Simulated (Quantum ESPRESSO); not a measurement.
# Au: phonon dispersion

Au (space group Fm3̄m, No. 225), a = 4.080 Å. Frequencies computed with PBEsol in Quantum ESPRESSO by linear response on a 4 × 4 × 4 mesh of wavevectors (a plane-wave cutoff of 1034 eV and 12 × 12 × 12 k-points).

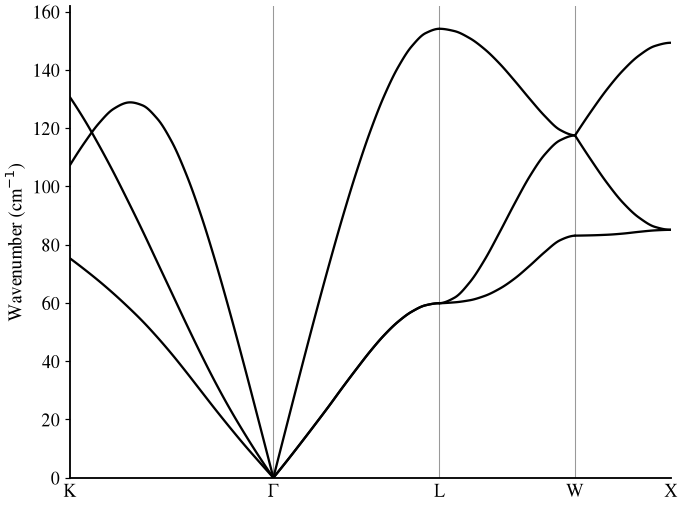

There is one atom in the primitive cell, so all three branches are acoustic. Next to Γ, towards K, the slopes of the three acoustic branches are 0.9, 1.2 and 3.1 km/s; these are the speeds of sound in that direction. Along Γ–L, for example, the two lowest branches coincide: they are the transverse acoustic pair, which reaches 59.9 cm⁻¹ at L.

| point | frequencies (cm⁻¹) |
| --- | --- |
| K | 75.3, 107, 131 |
| Γ | 0.0 (3×) |
| L | 59.9 (2×), 154 |
| W | 83.1, 118 (2×) |
| X | 85.1 (2×), 149 |

Wall times in the study that this comes from, which may hold more runs than are used here (PBEsol, Au, 1 atom, cutoff 1034 eV), all on 8 MPI ranks of Arm Neoverse V2, shared host:

| program | run | k-mesh | q-mesh | wall time |
| --- | --- | --- | --- | --- |
| Quantum ESPRESSO's pw.x | SCF | 12×12×12 | – | 2.7 s |
| Quantum ESPRESSO's ph.x | phonons by linear response | 12×12×12 | 4×4×4 | 8 min |
| Quantum ESPRESSO's epw.x | Wannier functions and couplings on the coarse meshes | 8×8×8 | 4×4×4 | 4.2 min |

Each time is that of one step. Some steps read the files of earlier runs, which need not all be listed here.

[This study's Quantum ESPRESSO runs used version 7.5.]
